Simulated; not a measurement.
# H on a Nb(110) slab cut from the Fm-3m phase: a line through a two-coordinate scan

Aim: follow the energy of H on a Nb(110) slab cut from the Fm-3m phase (4 atoms of substrate and one adsorbate in a 1 × 1 cell) along one coordinate, position of H5 along the second surface vector, from above Nb4, with the other held at position of H5 along the first surface vector, from above Nb4 = 0.167.

Program: an electronic-structure code. Level of theory: DFT PBE, scalar-relativistic, plane waves, PAW. These are calculated values, not measurements.

3 further runs of the same task are left out: 1 that didn't finish, 2 set aside as unsound or not needed.

## Step 1: The system as given

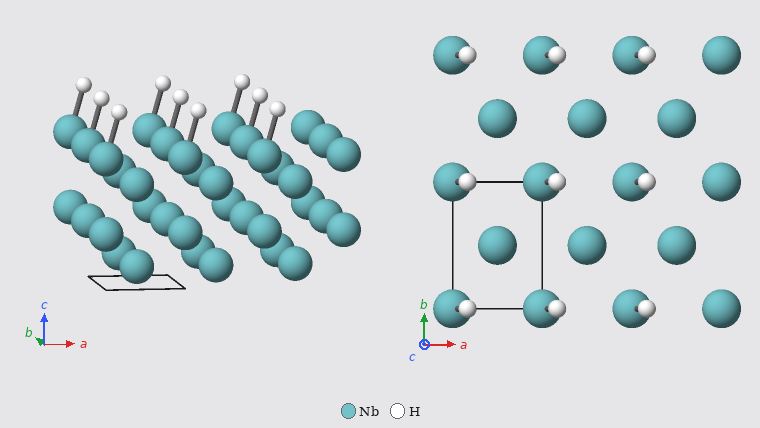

Start, viewed from the side (left, normal up) and from above (right); niobium teal, hydrogen white; 3×2 surface cells, with atoms on the cell's edges repeated; the outline under the slab is one cell, and the vacuum is left out.

Coordinates:

```
Nb H
1.0
     2.98290    0.00000    0.00000
     0.00000    4.21846    0.00000
     0.00000    0.00000   19.81277
Nb H
4 1
Direct
  0.50000 0.50000 0.20189
  0.00000 0.00000 0.27717
  0.50000 0.50000 0.35696
  0.00000 0.00000 0.41957
  0.16667 0.00000 0.50776
```

This is the geometry of the first run shown, built on a cell relaxed beforehand with the same method.

## Step 2: Plan of the line

Atoms count from 1 in the order of the input.

H is moved over the surface cell; relaxed at each place: the height of the adsorbate's atoms; substrate rigid; the origin of the map has the adsorbate above Nb4.

The axes are (1) position of H5 along the first surface vector, from above Nb4: 6 values from 0.000 to 0.833, periodic; (2) position of H5 along the second surface vector, from above Nb4: 10 values from 0.0 to 0.9, periodic.

Relaxed at each point: the height of the adsorbate's atoms; substrate rigid. Points are written as (first, second).

The two vectors of the plane (Å): (2.983, 0.000, 0.000); (0.000, 4.218, 0.000).

## Step 3: The run at (1/6, 0/10) of the map's two axes

input.yaml reads:

```yaml
crystal:
  lattice:
    - [2.9829001615, 0.0, 0.0]
    - [0.0, 4.2184578637, 0.0]
    - [0.0, 0.0, 19.8127690725]
  atoms:
    - { symbol: Nb, position: [0.5, 0.5, 0.2018900026] }
    - { symbol: Nb, position: [0.0, 0.0, 0.2771672178] }
    - { symbol: Nb, position: [0.5, 0.5, 0.3569599732] }
    - { symbol: Nb, position: [0.0, 0.0, 0.4195662425] }
    - { symbol: H, position: [0.1666666667, 0.0, 0.5077602975] }
basis:
  ecutwfc: 420
kpoints:
  mp_grid: { grid: [9, 6, 1] }
hamiltonian:
  xc: pbe
scf:
  occupations: { method: gaussian, width: 0.1 }
output:
  forces: true
  eigenvalues: true
relax:
  adjacent_minimum: "off"
  f_tol: 0.025
  max_steps: 16
  constraints: [{ sites: [0, 1, 2, 3] }, { sites: [4], fix: xy }]
efield:
  axis: 3
  dipole_correction: true
  ramp_width: 0.04
```

Command:

```sh
$ dft run input.yaml --threads 1 --pin off --max-ram 3072MiB --backend cpu --events-out ev --progress --plain --runs-dir out
```

The log of the run:

```text
Warning: RAYON_NUM_THREADS=1 ignored (pool sized by the plan → 1); use --threads N
Engine: dft, aarch64-unknown-linux-gnu
Pseudopotentials: kind: paw
Pseudopotential: Nb, paw, valence charge 13, recommended cutoff 420 eV (normal), Nb.paw
Pseudopotential: H, paw, valence charge 1, recommended cutoff 420 eV (normal), H.paw
Functional definition: PBE
  parameter kappa = 0.804
  parameter beta = 0.06672455060314922
  exchange = pbe_x(kappa = kappa, mu = beta*pi^2/3)
  correlation = pbe_c(beta = beta)
Crystal: 5 atoms, lattice volume = 249.309 Å³
Basis set: ecut = 420 eV, 4841 PW (Γ), exchange–correlation on 40×60×270 points (8 copies of the dense FFT grid, shifted against one another)
Bands: 32, of which v1, the nominal top of the filled ones, is band 27 counted from 1 (26 counted from 0)
Symmetry: 2 space group operations
Space group: Pm (ITA 6), of the structure as read, at distance tolerance 6.3e-5 Å
k-points: 20 of 54 (time reversal used)
Non-local potential: Nb, projectors of the file, l = 0: 3, l = 1: 2, l = 2: 2, l = 3: 1
Non-local potential: H, projectors of the file, l = 0: 2, l = 1: 1
PAW form: soft (Blöchl's): semilocal exchange-correlation on the pseudo side does not see the compensation charge
PAW one-centre angular grid: Nb, 590 points (default); XC on 64 Gauss nodes
PAW one-centre angular grid: H, 110 points (default); XC on 64 Gauss nodes
Initial density: superposition of atomic densities (neutral atoms: chi_scale 0, normalization atom), corrected by the library's trained network
Initial wavefunctions: pseudopotential atomic-orbital guess
Functional: x = pbe(κ = 0.804, μ = 0.2195149727645171), c = pbe(β = 0.06672455060314922)
SCF iter   1: F=—  HF=-18220.203215 eV  |F-HF|=—  |Δ(HF+E_count)|=         —  Δρ=5.57e-3  dr2=3.42e-1  ethr=1.77e-3  p=-0.131 e·Å  D=-9.53e-2 V/Å  ΔV_dip=1.89 eV  dr2_dipole=4.62e-2  V_vac-E_F(+/−)=5.60/3.72 eV  ⟨swp⟩=8.2  Hψ=3153  notcnv=0
efield: sawtooth ramp at fractional position 0.8348 (placed from the atoms, in the widest stretch of the axis that holds none; the zero of the levels goes with the place), width 0.0400; the density the first Hamiltonian is built on has a dipole p = -0.131 e·Å; the dipole correction subtracts the counter field D = -9.53e-2 V/Å, which shifts the + side's vacuum level by +1.89 eV against the − side's; the planar-averaged density in the ramp window peaks in size at 6.9e-5 e/Å³
preconditioner: auto → LDOS  [metal: Δε(μ)=0.037 eV  Ē_g=2.767 eV  σ=0.100 eV  W_gap=0.20  n_scr=32 (ndim 8)  ℏωp=10.8 eV  f_vac=0.566  D(μ)=7.95/eV (n_scr^D=50)  β→1.0]
SCF iter   2: F=—  HF=-18220.196361 eV  |F-HF|=—  |Δ(HF+E_count)|=   6.85e-3  Δρ=1.98e-3  dr2=1.90e-2  ethr=6.45e-4  p=-0.169 e·Å  D=-1.23e-1 V/Å  ΔV_dip=2.43 eV  dr2_dipole=1.20e-3  V_vac-E_F(+/−)=6.10/3.67 eV  ⟨swp⟩=1.7  Hψ=842  notcnv=0  defer=4
SCF iter   3: F=—  HF=-18220.195699 eV  |F-HF|=—  |Δ(HF+E_count)|=   6.62e-4  Δρ=6.19e-4  dr2=5.33e-3  ethr=3.59e-5  p=-0.170 e·Å  D=-1.23e-1 V/Å  ΔV_dip=2.44 eV  dr2_dipole=1.14e-3  V_vac-E_F(+/−)=6.05/3.61 eV  ⟨swp⟩=2.2  Hψ=908  notcnv=0  defer=4
SCF iter   4: F=—  HF=-18220.195554 eV  |F-HF|=—  |Δ(HF+E_count)|=   1.45e-4  Δρ=2.89e-4  dr2=9.42e-4  ethr=1.01e-5  p=-0.170 e·Å  D=-1.23e-1 V/Å  ΔV_dip=2.44 eV  dr2_dipole=1.91e-4  V_vac-E_F(+/−)=6.05/3.61 eV  ⟨swp⟩=1.3  Hψ=647  notcnv=0  defer=4
SCF iter   5: F=—  HF=-18220.195527 eV  |F-HF|=—  |Δ(HF+E_count)|=   2.72e-5  Δρ=5.87e-5  dr2=5.03e-5  ethr=1.78e-6  p=-0.171 e·Å  D=-1.24e-1 V/Å  ΔV_dip=2.45 eV  dr2_dipole=1.10e-5  V_vac-E_F(+/−)=6.06/3.60 eV  ⟨swp⟩=1.8  Hψ=703  notcnv=0  defer=4
SCF iter   6: F=-18220.195527 eV  HF=-18220.195528 eV  |F-HF|=9.38e-7  |Δ(HF+E_count)|=   1.35e-6  Δρ=1.35e-5  dr2=1.33e-6  ethr=2.95e-8  p=-0.171 e·Å  D=-1.24e-1 V/Å  ΔV_dip=2.46 eV  dr2_dipole=1.99e-7  V_vac-E_F(+/−)=6.06/3.60 eV  ⟨swp⟩=9.4  Hψ=3055  notcnv=0
SCF 1 converged in 6 iterations: F = -18220.195527 eV  dr2 = 1.33e-6
relax step   1: F+E_penalty+E_count = -18220.19552743 eV  Δ(F+E_penalty+E_count) = +0.000e0 eV  max|allowed force component| = 1.188e-1 eV/Å  Δτ_max = 0.0000 Å  (6 SCF iters, dr2 threshold 1.56e-5 eV, accepted)
Initial density: handed on by an earlier stage of this run
Initial wavefunctions: those handed on with the density
iter 1 solved again at ethr=6.55e-6 eV; its pass at ethr=3.10e-3 eV (dr2=3.47e-3 eV) is discarded
SCF iter   1: F=—  HF=-18220.196180 eV  |F-HF|=—  |Δ(HF+E_count)|=         —  Δρ=8.03e-4  dr2=3.45e-3  ethr=6.55e-6  p=-0.171 e·Å  D=-1.24e-1 V/Å  ΔV_dip=2.46 eV  dr2_dipole=3.67e-4  V_vac-E_F(+/−)=6.06/3.60 eV  ⟨swp⟩=2.0  Hψ=1848  notcnv=0  defer=1
efield: sawtooth ramp at fractional position 0.8348 (handed on by an earlier solve), width 0.0400; the density the first Hamiltonian is built on has a dipole p = -0.171 e·Å; the dipole correction subtracts the counter field D = -1.24e-1 V/Å, which shifts the + side's vacuum level by +2.46 eV against the − side's; the planar-averaged density in the ramp window peaks in size at 4.6e-6 e/Å³
preconditioner: auto → LDOS  [metal: Δε(μ)=0.035 eV  Ē_g=2.775 eV  σ=0.100 eV  W_gap=0.20  n_scr=32 (ndim 8)  ℏωp=10.8 eV  f_vac=0.568  D(μ)=8.13/eV (n_scr^D=54)  β→1.0]
SCF iter   2: F=—  HF=-18220.195822 eV  |F-HF|=—  |Δ(HF+E_count)|=   3.58e-4  Δρ=2.46e-4  dr2=1.73e-4  ethr=6.51e-6  p=-0.168 e·Å  D=-1.22e-1 V/Å  ΔV_dip=2.41 eV  dr2_dipole=2.53e-6  V_vac-E_F(+/−)=6.01/3.60 eV  ⟨swp⟩=2.0  Hψ=832  notcnv=0  defer=1
SCF iter   3: F=—  HF=-18220.195798 eV  |F-HF|=—  |Δ(HF+E_count)|=   2.42e-5  Δρ=9.52e-5  dr2=7.06e-5  ethr=3.27e-7  p=-0.168 e·Å  D=-1.22e-1 V/Å  ΔV_dip=2.42 eV  dr2_dipole=1.26e-5  V_vac-E_F(+/−)=6.02/3.60 eV  ⟨swp⟩=3.0  Hψ=1205  notcnv=0  defer=1
SCF iter   4: F=—  HF=-18220.195792 eV  |F-HF|=—  |Δ(HF+E_count)|=   5.27e-6  Δρ=3.74e-5  dr2=1.27e-5  ethr=1.33e-7  p=-0.168 e·Å  D=-1.22e-1 V/Å  ΔV_dip=2.42 eV  dr2_dipole=1.89e-6  V_vac-E_F(+/−)=6.02/3.60 eV  ⟨swp⟩=2.1  Hψ=821  notcnv=0  defer=1
SCF iter   5: F=—  HF=-18220.195791 eV  |F-HF|=—  |Δ(HF+E_count)|=   8.62e-7  Δρ=9.86e-6  dr2=1.14e-6  ethr=2.39e-8  p=-0.168 e·Å  D=-1.22e-1 V/Å  ΔV_dip=2.42 eV  dr2_dipole=2.13e-7  V_vac-E_F(+/−)=6.02/3.60 eV  ⟨swp⟩=2.0  Hψ=726  notcnv=0  defer=1
SCF iter   6: F=-18220.195791 eV  HF=-18220.195791 eV  |F-HF|=1.50e-8  |Δ(HF+E_count)|=   2.50e-8  Δρ=2.14e-6  dr2=3.88e-8  ethr=1.66e-9  p=-0.168 e·Å  D=-1.22e-1 V/Å  ΔV_dip=2.42 eV  dr2_dipole=3.09e-9  V_vac-E_F(+/−)=6.02/3.60 eV  ⟨swp⟩=7.8  Hψ=2754  notcnv=0
SCF 2 converged in 6 iterations: F = -18220.195791 eV  dr2 = 3.88e-8
relax step   2: F+E_penalty+E_count = -18220.19579146 eV  Δ(F+E_penalty+E_count) = -2.640e-4 eV  max|allowed force component| = 1.001e-1 eV/Å  Δτ_max = 0.0240 Å  (6 SCF iters, dr2 threshold 8.82e-7 eV, accepted)
SCF iter   1: F=—  HF=-18220.196405 eV  |F-HF|=—  |Δ(HF+E_count)|=         —  Δρ=3.55e-4  dr2=6.71e-4  ethr=1.22e-5  p=-0.168 e·Å  D=-1.22e-1 V/Å  ΔV_dip=2.42 eV  dr2_dipole=6.85e-5  V_vac-E_F(+/−)=6.02/3.60 eV  ⟨swp⟩=2.0  Hψ=1083  notcnv=0
efield: sawtooth ramp at fractional position 0.8348 (handed on by an earlier solve), width 0.0400; the density the first Hamiltonian is built on has a dipole p = -0.168 e·Å; the dipole correction subtracts the counter field D = -1.22e-1 V/Å, which shifts the + side's vacuum level by +2.42 eV against the − side's; the planar-averaged density in the ramp window peaks in size at 4.6e-6 e/Å³
preconditioner: auto → LDOS  [metal: Δε(μ)=0.036 eV  Ē_g=2.771 eV  σ=0.100 eV  W_gap=0.20  n_scr=32 (ndim 8)  ℏωp=10.8 eV  f_vac=0.568  D(μ)=8.10/eV (n_scr^D=54)  β→1.0]
SCF iter   2: F=—  HF=-18220.196334 eV  |F-HF|=—  |Δ(HF+E_count)|=   7.05e-5  Δρ=1.08e-4  dr2=3.29e-5  ethr=1.27e-6  p=-0.170 e·Å  D=-1.23e-1 V/Å  ΔV_dip=2.44 eV  dr2_dipole=1.09e-6  V_vac-E_F(+/−)=6.04/3.60 eV  ⟨swp⟩=2.0  Hψ=957  notcnv=0
SCF iter   3: F=—  HF=-18220.196325 eV  |F-HF|=—  |Δ(HF+E_count)|=   8.72e-6  Δρ=3.96e-5  dr2=1.21e-5  ethr=6.21e-8  p=-0.169 e·Å  D=-1.23e-1 V/Å  ΔV_dip=2.43 eV  dr2_dipole=2.11e-6  V_vac-E_F(+/−)=6.04/3.60 eV  ⟨swp⟩=3.0  Hψ=1220  notcnv=0
SCF iter   4: F=—  HF=-18220.196325 eV  |F-HF|=—  |Δ(HF+E_count)|=   8.21e-7  Δρ=1.45e-5  dr2=1.97e-6  ethr=2.28e-8  p=-0.169 e·Å  D=-1.23e-1 V/Å  ΔV_dip=2.43 eV  dr2_dipole=2.48e-7  V_vac-E_F(+/−)=6.04/3.60 eV  ⟨swp⟩=2.4  Hψ=947  notcnv=0
SCF iter   5: F=-18220.196324 eV  HF=-18220.196325 eV  |F-HF|=1.30e-7  |Δ(HF+E_count)|=   1.25e-7  Δρ=3.42e-6  dr2=1.54e-7  ethr=1.18e-9  p=-0.169 e·Å  D=-1.23e-1 V/Å  ΔV_dip=2.44 eV  dr2_dipole=2.77e-8  V_vac-E_F(+/−)=6.04/3.60 eV  ⟨swp⟩=7.0  Hψ=2757  notcnv=0
SCF 3 converged in 5 iterations: F = -18220.196324 eV  dr2 = 1.54e-7
relax step   3: F+E_penalty+E_count = -18220.19632442 eV  Δ(F+E_penalty+E_count) = -5.330e-4 eV  max|allowed force component| = 3.114e-3 eV/Å  Δτ_max = 0.0104 Å  (5 SCF iters, dr2 threshold 6.26e-7 eV, accepted)
iter 1 solved again at ethr=2.94e-10 eV; its pass at ethr=3.10e-3 eV (dr2=1.56e-7 eV) is discarded
SCF iter   1: F=—  HF=-18220.196282 eV  |F-HF|=—  |Δ(HF+E_count)|=         —  Δρ=3.44e-6  dr2=1.56e-7  ethr=2.94e-10  p=-0.169 e·Å  D=-1.23e-1 V/Å  ΔV_dip=2.44 eV  dr2_dipole=2.78e-8  V_vac-E_F(+/−)=6.04/3.60 eV  ⟨swp⟩=1.1  Hψ=1761  notcnv=0
efield: sawtooth ramp at fractional position 0.8348 (handed on by an earlier solve), width 0.0400; the density the first Hamiltonian is built on has a dipole p = -0.169 e·Å; the dipole correction subtracts the counter field D = -1.23e-1 V/Å, which shifts the + side's vacuum level by +2.44 eV against the − side's; the planar-averaged density in the ramp window peaks in size at 4.7e-6 e/Å³
preconditioner: auto → LDOS  [metal: Δε(μ)=0.036 eV  Ē_g=2.772 eV  σ=0.100 eV  W_gap=0.20  n_scr=32 (ndim 8)  ℏωp=10.8 eV  f_vac=0.567  D(μ)=8.11/eV (n_scr^D=54)  β→1.0]
SCF iter   2: F=-18220.196325 eV  HF=-18220.196325 eV  |F-HF|=8.97e-9  |Δ(HF+E_count)|=   4.27e-5  Δρ=1.96e-6  dr2=2.44e-8  ethr=1.89e-10  p=-0.169 e·Å  D=-1.23e-1 V/Å  ΔV_dip=2.44 eV  dr2_dipole=7.56e-10  V_vac-E_F(+/−)=6.04/3.60 eV  ⟨swp⟩=3.1  Hψ=2643  notcnv=0
SCF 4 converged in 2 iterations: F = -18220.196325 eV  dr2 = 2.44e-8
relax step   4: F+E_penalty+E_count = -18220.19632456 eV  Δ(F+E_penalty+E_count) = -1.412e-7 eV  max|allowed force component| = 2.929e-3 eV/Å  Δτ_max = 0.0000 Å  (2 SCF iters, accepted)
SCF converged after 2 iterations
Free energy (F): -18220.196325 eV
Harris-Foulkes:  -18220.196325 eV  (|F-HF|=8.97e-9)
Internal energy: -18220.155787 eV  (E = F + TS)
E sigma→0 (E₀):  -18220.176056 eV
Entropy (-TS):   -0.040537 eV (-8.107 meV/atom)
Fermi energy:    1.948056 eV
Dipole field:    D = -0.122909 V/Å  (p = -0.169340 e·Å, saw-weighted, corrected)
Work function:   Φ+ = 6.0377 eV   Φ− = 3.6025 eV
Levels:          The Fermi level and band energies are counted from a zero that moves with the ramp; work functions are not
--- Per-component energies (eV) ---
  E_band       = -1109.487996
  E_kinetic    = 1580.629776
  E_local      = -35471.989323  (includes V_loc(G=0)·N_el)
  E_nonlocal   = 482.644000
  E_hartree    = 16794.589285
  E_xc         = -704.308261
  E_vxc        = -854.049494  (∫ρ·V_xc dr)
  E_paw        = -12294.042061  (= ΣΔE_a)
  E_vpaw       = -431.114027  (= ΣTr[D̂ρ^β])
  E_aug_tail   = -0.001127  (compensation charges beyond the density's cutoff)
  E_efield     = 0.010407  (sawtooth field / dipole correction)
  E_vefield    = -4.791261  (∫n·V_field dr)
  E_ewald      = 11392.311518
  E_smearing   = -0.040537  (= −TS)
  E_closure    = 0.000000  (closes the sum)
  Σ components = -18220.196325   (vs F -18220.196325, Δ=0.00e0)
--- Forces (eV/Å), atoms counted from 1 ---
  atom   1  Nb    -0.03778156     0.00000000     1.24377321
  atom   2  Nb     0.28624390     0.00000000    -1.47357030
  atom   3  Nb    -0.37971678     0.00000000    -0.26666986
  atom   4  Nb    -0.38543962     0.00000000     0.49343568
  atom   5  H      0.51666730     0.00000000     0.00292886
  max |Σ_I F_I| component: 1.02e-4 eV/Å
--- Band table (eV; the first three rows and the last of 20) ---
  k-point 0: bands = ["-52.9931", "-52.7851", "-52.6763", "-52.5064", "-29.3182", "-29.1818", "-29.0920", "-29.0303", "-28.7459", "-28.6942", "-28.6520", "-28.5644", "-28.4344", "-28.3788", "-28.2279", "-28.1856", "-3.3651", "-1.8154", "-1.3551", "-0.7797", "-0.3724", "-0.0982", "0.5843", "1.0375", "1.5198", "1.7541", "2.3117", "2.3369", "2.3604", "2.7881", "3.4536", "3.5236"]
  k-point 1: bands = ["-52.9885", "-52.7792", "-52.6729", "-52.5205", "-29.3158", "-29.2305", "-29.1539", "-28.9213", "-28.7732", "-28.6818", "-28.6317", "-28.5449", "-28.4105", "-28.3850", "-28.2574", "-28.2105", "-3.0812", "-1.6924", "-1.2727", "-0.8052", "-0.4554", "-0.1231", "0.5682", "1.2752", "1.5519", "2.0984", "2.2889", "2.3465", "2.5419", "2.8369", "2.9407", "3.4729"]
  k-point 2: bands = ["-52.9791", "-52.7689", "-52.6564", "-52.5569", "-29.3337", "-29.3201", "-29.1028", "-28.9370", "-28.7438", "-28.6554", "-28.5734", "-28.4957", "-28.4072", "-28.3848", "-28.3093", "-28.2749", "-2.3602", "-1.4536", "-1.2895", "-0.9319", "-0.4793", "0.1679", "0.9048", "1.2479", "1.7311", "2.1864", "2.3152", "2.5106", "2.6095", "2.8544", "2.9398", "3.3431"]
  k-point 19: bands = ["-52.9129", "-52.7025", "-52.5710", "-52.5245", "-29.3874", "-29.3639", "-29.2044", "-29.1656", "-29.0721", "-28.9921", "-28.7726", "-28.6906", "-28.5756", "-28.4744", "-28.3766", "-28.3570", "-1.1971", "-0.9475", "-0.3948", "0.1680", "0.3224", "0.5555", "0.6504", "0.9605", "1.4772", "1.7682", "1.8617", "2.5759", "2.8367", "3.4724", "3.6745", "3.8248"]
--- Relaxed structure (4 steps of the walk, 4 accepted, 0 SCFs on fresh bases) ---
  F+E_penalty+E_count = -18220.19632456 eV   max|allowed force component| = 2.929e-3 eV/Å
  atoms:
    - { symbol: Nb, position: [0.5, 0.5, 0.2018900026] }
    - { symbol: Nb, position: [0.0, 0.0, 0.2771672178] }
    - { symbol: Nb, position: [0.5, 0.5, 0.3569599732] }
    - { symbol: Nb, position: [0.0, 0.0, 0.41956624249999996] }
    - { symbol: H, position: [0.1666666667, 0.0, 0.5070737470370836] }
```

It took 47 s on 1 thread of Arm Neoverse V1, shared host; peak memory 0.44 GiB.

Step by step:

| step | E - E(step 1) (eV/cell) | largest force component (eV/Å) |
| --- | --- | --- |
| 1 | 0.0000 | 0.1188 |
| 2 | -0.0003 | 0.1001 |
| 3 | -0.0008 | 0.0031 |
| 4 | -0.0008 | 0.0029 |

Step 1 is the start.

A dipole layer in the vacuum cancels the field that periodic copies would set up if the slab's two faces differ.

Atoms 1, 2, 3, 4, counted from 1, stay fixed.

From the log: work function 6.04 eV (top face), 3.60 eV (bottom face); dipole along +c -0.169 e·Å per cell.

[end of part 1 of 4]
